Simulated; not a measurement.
# Charge state 0 of V_B in MgB2C2 (Pnnm), part 2 of 2

Aim: the structure, spin and electronic states of V_B in MgB2C2 (Pnnm) with charge 0. The model is a cell of 80 host atoms with 1 B taken out.

Plane-wave PAW DFT, PBEsol; relaxation and single points of a defect supercell.

So far: Set-up; Geometry, PBEsol.

**2. Geometry, PBEsol (continued)**

Level of this step: plane-wave PAW DFT, PBEsol; relaxation of all atoms of a defect supercell.

Step by step:

```csv
step,energy less that of the first step (eV),largest force component (eV/Å)
1,0.0000,4.3876
2,-4.9134,2.3605
3,-6.5772,0.2451
4,-6.6379,0.1903
5,-6.6539,0.1681
6,-6.6599,0.0776
7,-6.6618,0.0436
8,-6.6641,0.0282
9,-6.6746,0.0941
10,-6.7050,0.1838
11,-6.7574,0.2701
12,-6.8226,0.3888
13,-6.8927,0.1928
14,-6.9025,0.0870
15,-6.9048,0.0287
16,-6.9051,0.0117
```

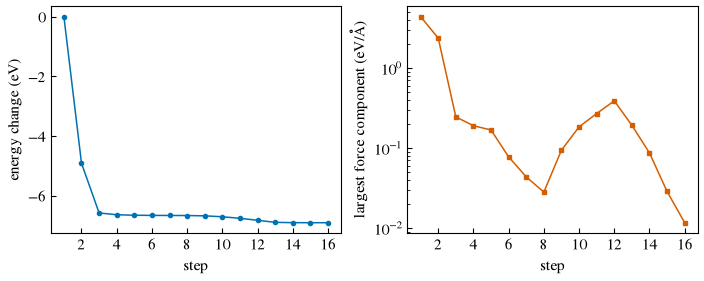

Energy and largest force along the relaxation.

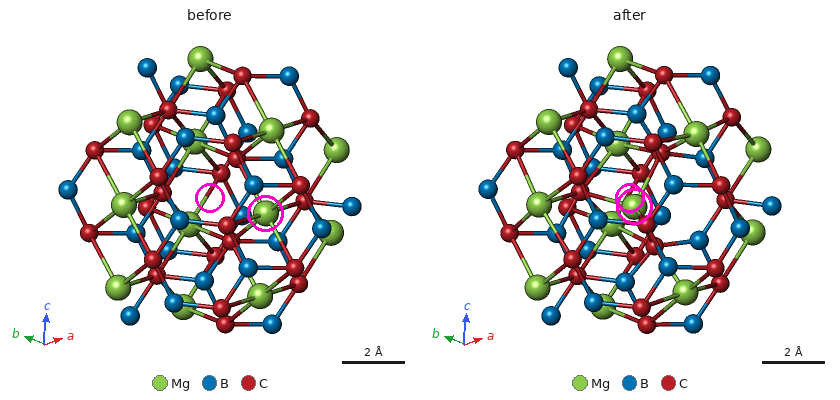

Before and after: the atoms that start within 5 Å of the centre. Mg44, which moves most, is ringed if it is among them. A ring with no atom in it marks the empty centre.

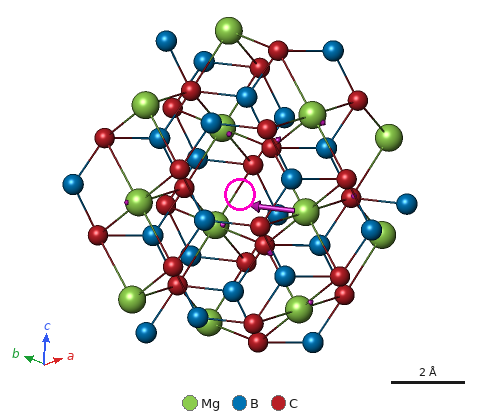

Displacements in the relaxation from the typed sites near the centre, scaled, the mean shift taken out; the longest in the cell stands for 1.71 Å. A ring marks the centre wherever it is empty.

The atoms that moved most (Å, from the sites as typed, ahead of the random displacement, the mean shift of all atoms taken out):

```csv
atom,dx,dy,dz,length
Mg44,-1.658,0.436,0.000,1.715
C34,0.135,0.047,-0.178,0.228
C53,0.134,0.048,0.178,0.228
Mg63,0.168,0.013,-0.117,0.205
Mg24,0.168,0.013,0.117,0.205
Mg22,0.089,-0.128,0.043,0.162
Mg42,0.089,-0.127,-0.043,0.161
Mg43,-0.152,-0.044,0.000,0.158
```

The largest force component ends at 0.0117 eV/Å, within the tolerance of 0.02 eV/Å. The energy fell by 6.91 eV, counted from the randomly displaced start.

Neighbours of the ideal centre at the end:

```csv
atom,distance (Å)
Mg44,1.212
C58,1.655
C34,1.807
C53,1.812
Mg22,2.298
Mg42,2.301
B27,2.682
B47,2.685
```

**3. Single point**

The relaxed structure is kept and the sampling changed to a 2×2×2 shifted mesh. This run also reports how far each state near the gap is spread, and the spin density at the nuclei.

The sampling is now a 2×2×2 shifted mesh.

Input file q0_M3.point/input.yaml:

```yaml
crystal:
  checkpoint: "../q0_M3.relax.run"
  host: checkpoint
basis:
  ecutwfc: 420
  xc_grid: 2
hamiltonian:
  xc: pbesol
kpoints:
  mp_grid: { grid: [2, 2, 2], shift: [0.5, 0.5, 0.5] }
magnetization:
  spin_polarized: true
  initial_magnetization: 3
  spin_locking: { lock_magnetization: hard }
scf:
  occupations: { method: fermi_dirac, width: 0.01 }
  max_iter: 60
output:
  forces: true
  eigenvalues: true
  charged_corrections:
    epsilon: [10.49, 6.47, 9.37]
    static_epsilon: [15.98, 10.31, 13.23]
    defect_position: [0.423087, 0.806538, 0.5]
  eigenstates: { localisation: true }
  populations: true
  efg: {}
  band_densities: [{ bands: [v1, v1] }, { bands: [c1, c1] }]
  write_density: true
  write_potential: true
  volumetric_format: npy
checkpoint:
  read: "../q0_M3.relax.run"
  write: "../q0_M3.point.run"
  compress: false
  write_wavefunctions: false
  write_every: 100000
```

On the command line:

```console
$ dft run input.yaml --threads 4 --pin off --max-ram 6594MiB --backend cpu --events-out ev --progress --plain --runs-dir out
```

Numbers of over 12 decimals in the logs are rounded to 6 here.

The program printed:

```text
[...]
crystal.checkpoint: the structure is that of <dir>, a `relax` run, at its step 16: its result, under pbesol at a charge of 0 e; 79 atoms read, 0 with a starting moment; crystal.structure_sha256 for this input is
[...]
Crystal: 79 atoms, lattice volume = 732.606 Å³
Basis set: ecut = 420 eV, 14317 PW (Γ), exchange–correlation on 120×120×150 points (8 copies of the dense FFT grid, shifted against one another)
Bands: 271, of which v1, the nominal top of the filled ones, is band 191 counted from 1 (190 counted from 0)
Symmetry: 1 space group operations
[...]
k-points: 4 of 8 (time reversal used)
[...]
Stability of the state it starts from, as read at its close in the collinear treatment: not read negative (Ritz values of 1 − χ₀K, real part plus size of imaginary part, from 1.1 to 1.4, by its mixing steps under no symmetry); [...]
Starting moments: Σ|m| = 3 μB on 79 of 79 sites; this step starts from the density that it was given
[...]
iter 1 solved again at ethr=4.39e-5 eV; its pass at ethr=3.10e-3 eV (dr2=1.67e-1 eV) is discarded
[...]
SCF iter   9: F=-43225.218526 eV  HF=-43225.218526 eV  |F-HF|=1.05e-9  |Δ(HF+E_count)|=   2.69e-8  Δρ=5.72e-7 (↑4.93e-7 ↓5.72e-7)  dr2=1.06e-8  dr2_m=2.17e-10  M=3.000 μB ∫|m|=3.109 μB  ethr=2.62e-11  ⟨swp⟩=7.0  Hψ=10176  notcnv=0
SCF 1 converged in 9 iterations: F = -43225.218526 eV  dr2 = 1.06e-8
[...]
SCF converged after 9 iterations
[...]
Magnetization: 3.0000 μB (192.0000 up, 189.0000 down)
Absolute magnetization: 3.1117 μB (∫|ρ↑−ρ↓|, with the PAW one-centre terms)
[...]
Per-site moments (μB) at R_I (Å): [(0.00270222, 0.938334), (0.00139958, 0.946716), (0.00228447, 0.945250), [... 76 left out ...]
Free energy (F): -43225.218526 eV
[...]
Internal energy: -43225.214128 eV  (E = F + TS)
E sigma→0 (E₀):  -43225.216327 eV
Entropy (-TS):   -0.004397 eV (-0.056 meV/atom)
Fermi energy:    7.889167 (↑ 8.854348, ↓ 7.425877) eV
[...]
--- Forces (eV/Å), atoms counted from 1 ---
  atom   1  Mg    -0.02638885    -0.00406605    -0.03609480
  atom   2  Mg     0.00900561    -0.03679772    -0.02967826
  [... 19 atoms left out ...]
  atom  22  Mg    -0.02829086    -0.08481991     0.02145311
  [... 4 atoms left out ...]
  atom  27  B      0.05591795     0.00631872     0.09677977
  atom  28  B      0.02294804     0.07639103     0.18852753
  [... 5 atoms left out ...]
  atom  34  C     -0.09080152     0.13273247    -0.06900587
  [... 7 atoms left out ...]
  atom  42  Mg    -0.02781064    -0.08493622    -0.02184381
  [... 1 atom left out ...]
  atom  44  Mg    -0.09572442     0.10074305    -0.00028301
  [... 2 atoms left out ...]
  atom  47  B      0.05614423     0.00633265    -0.09698745
  atom  48  B      0.02389823     0.07620698    -0.18786850
  [... 4 atoms left out ...]
  atom  53  C     -0.09136608     0.13240630     0.06812285
  [... 4 atoms left out ...]
  atom  58  C     -0.08369986    -0.09795434    -0.00000096
  [... 21 atoms left out ...]
  max |Σ_I F_I| component: 1.92e-5 eV/Å
--- PAW observables at the nuclei: V_zz in 10²¹ V/m², potentials from the cell's mean, atoms counted from 1 ---
  [... 42 lines on atoms farther from the defect left out ...]
  atom  22  Mg V_zz =    +0.808052   η = 0.8833   by run symmetry: allowed
            electrostatic potential = -1102.014175 V   contact ρ = 7762.686773 e/Å³   contact ρ_s (e/Å³): all electrons +0.020696, valence +0.022507
  [... 8 lines on atoms farther from the defect left out ...]
  atom  27  B  V_zz =    +2.904268   η = 0.1636   by run symmetry: allowed
[...]
atom  28  B  V_zz =    +3.038255   η = 0.2715   by run symmetry: allowed
[...]
atom  34  C  V_zz =    -2.276538   η = 0.7306   by run symmetry: allowed
[...]
atom  42  Mg V_zz =    +0.807666   η = 0.8834   by run symmetry: allowed
[...]
atom  44  Mg V_zz =    +1.841033   η = 0.5943   by run symmetry: allowed
[...]
atom  47  B  V_zz =    +2.904212   η = 0.1636   by run symmetry: allowed
[...]
atom  48  B  V_zz =    +3.038133   η = 0.2717   by run symmetry: allowed
[...]
atom  53  C  V_zz =    -2.277097   η = 0.7303   by run symmetry: allowed
[...]
atom  58  C  V_zz =    +1.993137   η = 0.9519   by run symmetry: allowed
[...]
--- Band table (eV; the first three rows and the last of 8) ---
[...]
[... further k-points left out ...]
--- Löwdin populations: 79 sites ---
  site symbol       q [e]    m [muB]
     0     Mg      8.3085     0.0011
     1     Mg      8.3043     0.0002
  [... 19 atoms left out ...]
    21     Mg      8.3447     0.0000
  [... 4 atoms left out ...]
    26      B      3.1668     0.0055
    27      B      3.0784    -0.0072
  [... 5 atoms left out ...]
    33      C      4.7985     0.5473
  [... 7 atoms left out ...]
    41     Mg      8.3447     0.0000
  [... 1 atom left out ...]
    43     Mg      8.4394    -0.0103
  [... 2 atoms left out ...]
    46      B      3.1668     0.0056
    47      B      3.0785    -0.0072
  [... 4 atoms left out ...]
    52      C      4.7984     0.5473
  [... 4 atoms left out ...]
    57      C      4.8535     0.4037
  [... 21 atoms left out ...]
  spilling = 0.005246 (of n_electrons = 381.000000)
--- Band densities, each state counted as filled ---
  window                                       electrons  max residual (eV)  cut levels
  bands: [v1, v1]                    1.000000 + 1.000000             3.7e-4           0
  bands: [c1, c1]                    1.000000 + 1.000000             3.7e-4           0
```

Run time: 2.4 min. Hardware: 4 threads of Arm Neoverse V2, shared host; peak memory 4.1 GiB; 9.3 min of CPU time.

Under PBEsol at a 2×2×2 shifted mesh the largest force component on this structure is 0.29 eV/Å, so it isn't at rest in these settings.

From eigenstates.tsv, first k-point; energies on the run's zero. The participation number counts the atoms that a state is spread over, of 79; bands count from 0.

```csv
spin,band,energy (eV),occupation,participation,largest share on,share
down,183,7.060,1.00,46.1,C59,0.05
down,184,7.138,1.00,43.7,C34,0.06
down,185,7.159,1.00,42.9,C75,0.05
down,186,7.273,1.00,38.9,C54,0.04
down,187,7.313,1.00,40.1,C54,0.08
down,188,7.409,0.84,42.1,C58,0.07
down,189,7.718,0.00,52.4,C35,0.04
down,190,8.615,0.00,14.4,C58,0.20
down,191,8.882,0.00,11.4,C34,0.20
down,192,9.399,0.00,49.4,B65,0.05
down,193,9.582,0.00,50.0,B70,0.05
up,186,7.197,1.00,40.5,C54,0.07
up,187,7.228,1.00,42.8,C35,0.07
up,188,7.322,1.00,43.6,C35,0.06
up,189,7.487,1.00,39.0,C58,0.10
up,190,8.068,1.00,27.1,C58,0.13
up,191,8.197,1.00,13.2,C34,0.17
up,192,9.373,0.00,51.1,B50,0.04
up,193,9.528,0.00,48.2,B50,0.05
up,194,9.650,0.00,38.6,B6,0.07
up,195,9.714,0.00,55.3,B49,0.04
up,196,9.877,0.00,46.0,B64,0.06
```

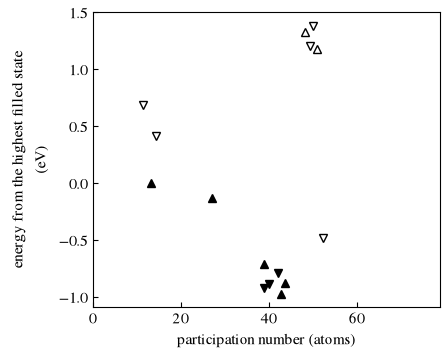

States next to the filling edge at the first k-point: energy against spread. Filled marks are occupied, open marks empty; triangles up and down are the spins.

Valence electrons by atom (Löwdin), nearest atoms first, with the excess over far atoms of the same element, which can also hold differences between inequivalent host sites (the log counts sites from 0):

```csv
atom,distance from the centre (Å),electrons,excess
Mg44,1.21,8.439,0.133
C58,1.65,4.853,0.237
C34,1.81,4.799,0.182
C53,1.81,4.798,0.182
Mg22,2.30,8.345,0.038
Mg42,2.30,8.345,0.038
B27,2.68,3.167,0.021
B47,2.68,3.167,0.021
```

The largest moments in the atoms' spheres: C53 0.22, C34 0.22, C58 0.18, C14 0.04, C73 0.04, C40 0.04 μB.

Isotropic hyperfine couplings from the contact spin densities (Fermi contact term with core polarisation, no dipolar part), the largest:

```csv
atom,isotope,distance from the centre (Å),contact spin density (e/Å³),A (MHz)
C58,13C,1.65,0.427,23.7
C34,13C,1.81,0.408,22.7
C53,13C,1.81,0.408,22.7
C79,13C,4.22,0.196,10.9
C40,13C,4.22,0.196,10.9
C73,13C,4.26,0.177,9.8
C14,13C,4.26,0.177,9.8
C33,13C,4.07,0.108,6.0
C52,13C,4.07,0.108,6.0
C59,13C,3.17,0.0949,5.3
```

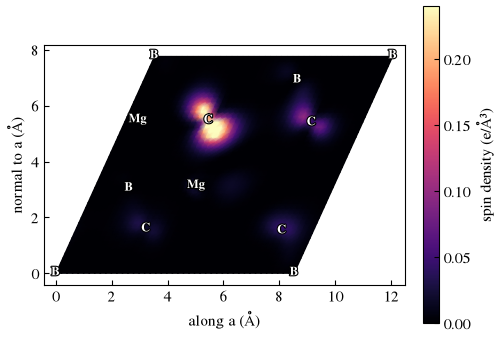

Spin density in the ab plane at fractional z = 0.500, through the centre, with atoms of Mg and B and C within 0.45 Å of it.

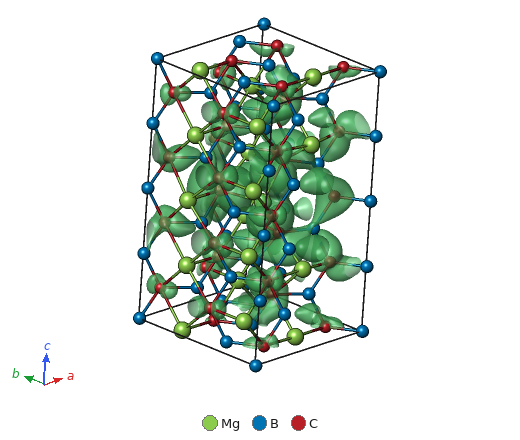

Surface of spin density = 0.01 e/Å³, which holds about 70 % of the integral of its size. Bonds to atoms that aren't drawn are left out.

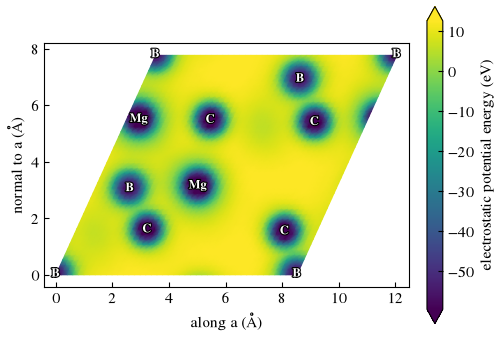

Electrostatic potential energy in the ab plane at fractional z = 0.500, through the centre, with atoms of Mg and B and C within 0.45 Å of it. With pseudopotentials it is smooth inside the atoms' cores, unlike the true potential.

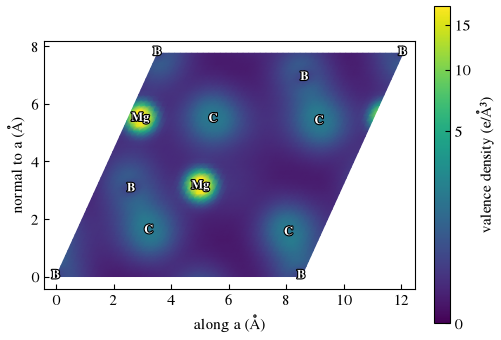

Valence density in the ab plane at fractional z = 0.500, through the centre, with atoms of Mg and B and C within 0.45 Å of it. It is the smooth field of the valence electrons, not physical close to the nuclei. The colour scale is stretched toward low values.

From the caveats of place-levels on the PBEsol run of this state at a 2×2×2 shifted mesh, each cut to its opening words:

- charge 0 (3 μB): its sublattices stand up to 0.0342 Å off the host's, which by the two runs' forces adds about +0.02 eV to its energy against the host's, and moves the band [...]
- charge 0 (3 μB): its displacements don't fall off away from the defect: farther atoms stand 0.044 Å off the host's places
- charge 0 (3 μB): its moments are held at its close (magnetization.spin_locking), by a field of 0.455 eV a Bohr magneton, and its energy and levels are of the state that this [...]

**4. Results**

| Property | Result |
| --- | --- |
| charge | 0 |
| total moment | 3.00 μB, locked in the input |
| energy over the lowest state of this charge, uncorrected | 0.45 eV |
| energy gained in the first finished relaxation of this state as set up | 6.91 eV, from the randomly displaced start |
| largest displacement from the ideal sites | 1.71 Å |
| atoms nearest to the centre | Mg 1.21, C 1.65, C 1.81, C 1.81, Mg 2.30, Mg 2.30 Å |
| states at the filling edge | filled in part |

In words: At charge 0 the cell relaxes by 6.91 eV from its start (a figure that depends in part on that start) in its first finished relaxation; after the last one (PBEsol) atoms stand up to 1.71 Å from the ideal sites. place-levels (PBEsol) holds charge 0 at 1 μB (lowest) and 3 μB (0.45 eV over the lowest), and puts (+1/0) at 0.11 eV and (0/−1) at 0.12 eV above the valence top, with a gap of 1.27 eV. Another run of this charge, with another spin or start, lies 0.45 eV lower under PBEsol at a 2×2×2 shifted mesh, so this is not the ground state. The energy fell by 6.905 eV from the randomly displaced start; against the sites as typed, Mg44 ends farthest off, by 1.71 Å, once the mean shift is taken out. Under PBEsol at a 2×2×2 shifted mesh, some levels at the filling edge are filled in part, under a smearing of 0.01 eV. Under PBEsol the spin or a carrier reads as spread out; as far as it is, those hyperfine couplings shrink as the cell grows and aren't those of a centre alone. Keep in mind: the images are only 8.5 Å apart; PBEsol makes the gap too small and tends to spread out bound carriers; force components of up to 0.29 eV/Å remain in a run at the final settings.

[Logs are printed without paths, hosts, clocks, repeated set-up lines and the standing remarks that a program may print on its own settings, such as how far it seeks lower states.]

[Hosts, paths, dates, database ids (printed as entryN), source tags and the programs' standing remarks are cut or masked in the printed files.]

[A defect's name tells the site on which it was built; relaxed atoms can leave that site.]

[For some hosts the program warned that the k-mesh of the response run may be too coarse for force constants and the static dielectric constant; such warnings are not shown here.]
